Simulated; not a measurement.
# Direct or indirect: Cs2CdCl4 (I4/mmm)

Space group I4/mmm (No. 139). a = 5.260 Å, b = 5.260 Å, c = 16.880 Å, α = 90.00°, β = 90.00°, γ = 90.00°
| atom | site | symmetry | x | y | z |
| --- | --- | --- | --- | --- | --- |
| Cs | 4e | 4mm | 0.5000 | 0.5000 | 0.1430 |
| Cd | 2a | 4/mmm | 0.0000 | 0.0000 | 0.0000 |
| Cl | 4c | mmm. | 0.5000 | 0.0000 | 0.0000 |
| Cl | 4e | 4mm | 0.5000 | 0.5000 | 0.3510 |

Method: PBEsol, independent particles, without spin-orbit coupling, line width 0.1 eV (Gaussian). The band structure gives a fundamental gap of 3.26 eV. The spectrum of vertical transitions near the edge:

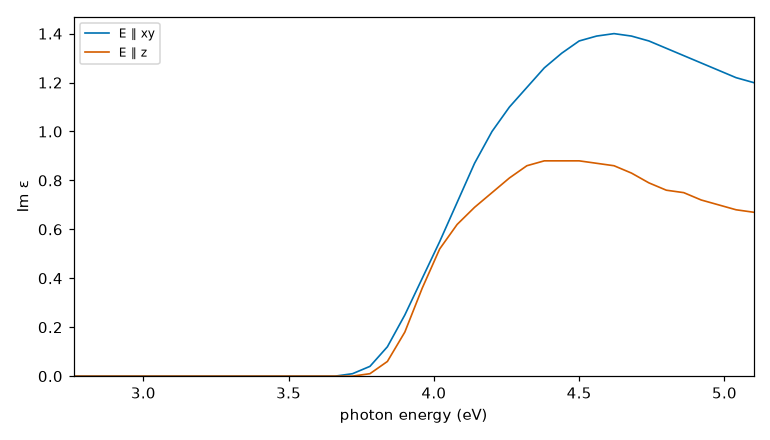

(1) Is the gap direct or indirect, and about where do vertical transitions set in?

## Answers

(1) Indirect, by the band path, whose least direct gap is 3.85 eV. The curves fit this: they stay near zero above 3.26 eV and rise only from about 3.9 eV, though a forbidden direct transition would look alike. Lines are broadened by 0.1 eV, which spreads the edge, and phonons, which would give weak absorption from the fundamental gap up, are left out.

Run times and hardware (PBEsol, Cs2CdCl4, 7 atoms, k-mesh 7×7×7, cutoff 420 eV), all on 4 threads of Intel Xeon at 2.50GHz (Skylake/Cascade Lake), shared host:

| run | dense mesh | wall time |
| --- | --- | --- |
| SCF and bands | – | 25 s |
| SCF and optical response | 6×6×6 | 2.7 min |
